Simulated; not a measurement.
# Magnetic order in a calculation of EuZnGe

EuZnGe, hexagonal, space group P6₃mc (No. 186). Collinear spins, LDA+U. Arrows show the moments; their direction in space is only a way to draw them. Other atoms are drawn small. Thin lines mark a cell that repeats in the calculation.

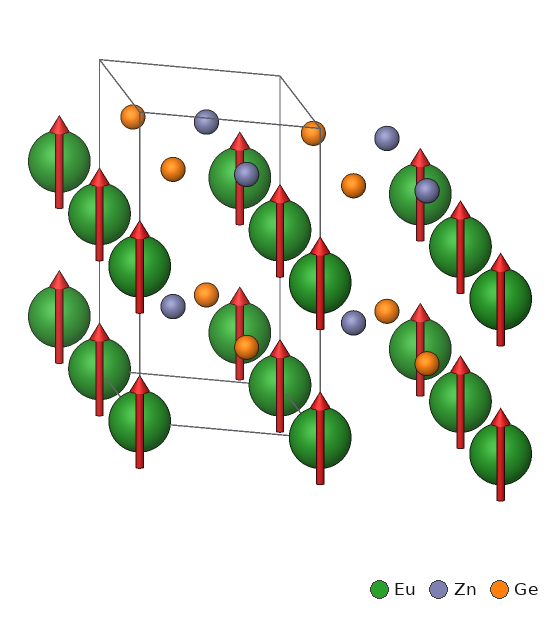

The Eu atoms carry 6.88 μB each, as the program attributes them to the atoms. All Eu moments point the same way: the order is ferromagnetic. Whether this order is the lowest in energy takes runs of other orders to tell.

Run time: 62 s on 4 threads of Arm Neoverse V2, shared host (SCF, LDA+U, spin-polarised, EuZnGe, 6 atoms, k-mesh 10×10×6, cutoff 420 eV).
